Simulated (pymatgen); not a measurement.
# Two forms of LiGaH₄ told apart by their powder lines

LiGaH₄ is shown here in two structures: orthorhombic Cmcm with a = 6.425 Å, b = 6.929 Å and c = 6.090 Å, and monoclinic P2₁/c with a = 4.883 Å, b = 7.837 Å, c = 8.028 Å and β = 112.8°; both cells were computed by DFT. Both are simulations from the crystal structure: Cu Kα radiation (1.5418 Å), from 1° to 30°, kinematic theory, the atoms at rest. Lines under 2 % of the strongest are left out.

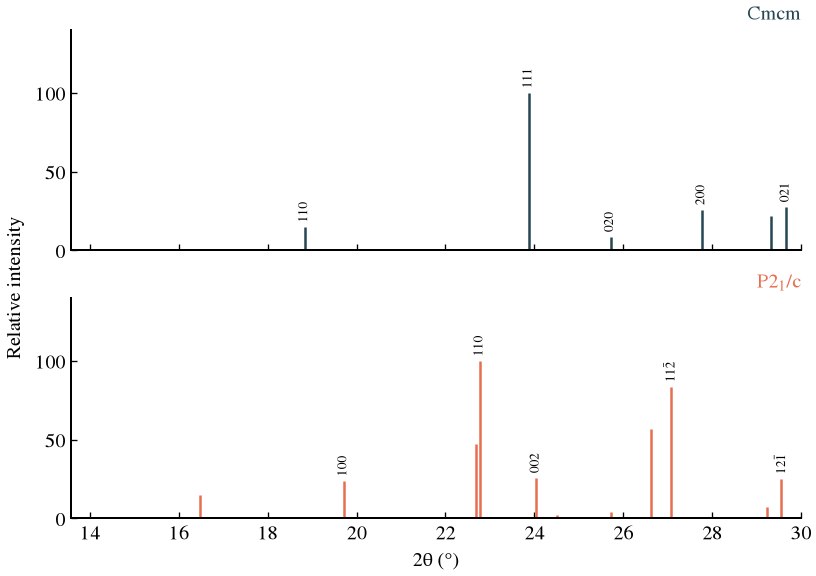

A line at 22.78° (100 %) points to P2₁/c: Cmcm has none within 0.6° of it. The Cmcm form takes 11.3 Å³ an atom, the P2₁/c form 11.8 Å³. The simulation doesn't tell which of the two is stable.

Run times and hardware (pymatgen, X-ray powder pattern, LiGaH4): 2 runs, 1.2 to 1.6 s each, on 1 thread of Arm Neoverse V2, shared host.
